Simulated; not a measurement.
# The crystal structure of TaAlO₄

TaAlO₄ (space group Pbcn, No. 60), with a = 4.471 Å, b = 11.288 Å and c = 4.762 Å. This is the relaxed structure, by PBEsol.

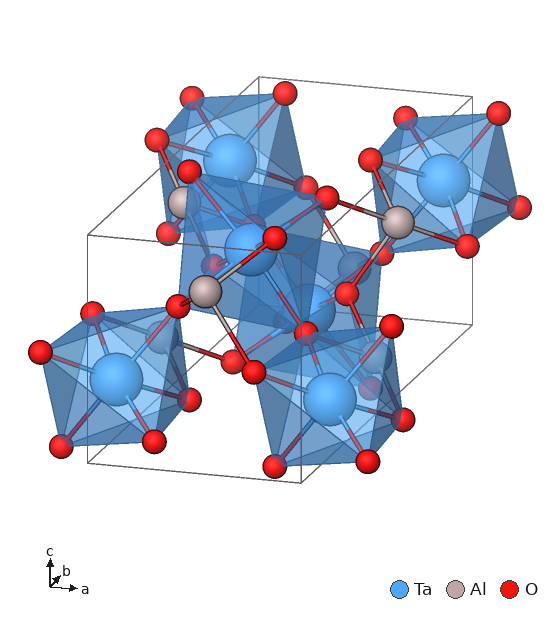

The Ta atoms sit inside the shaded polyhedra. The frame is the conventional cell. Atoms beyond the cell are drawn where they complete the neighbours of those inside.

Each Ta has six O neighbours, two at 1.92 Å and four at 2.01–2.08 Å, at the corners of a distorted octahedron. Around each Al lie six O, at the corners of an octahedron, 1.88–1.92 Å away. The TaO₆ octahedra share corners with one another. The AlO₆ octahedra share edges with one another. Taken together, the bonds run through the whole crystal in three dimensions.

With 4 formula units in a cell of 240.3 Å³ the density is 7.52 g/cm³. The run says nothing on whether this crystal structure is the stable one.

Cost of the run (cell relaxation, PBEsol, TaAlO4, 24 atoms, k-mesh 6×3×6, cutoff 420 eV): 63 s of wall time on 4 threads of Intel Xeon Platinum 8375C at 2.90GHz (Ice Lake), shared host.
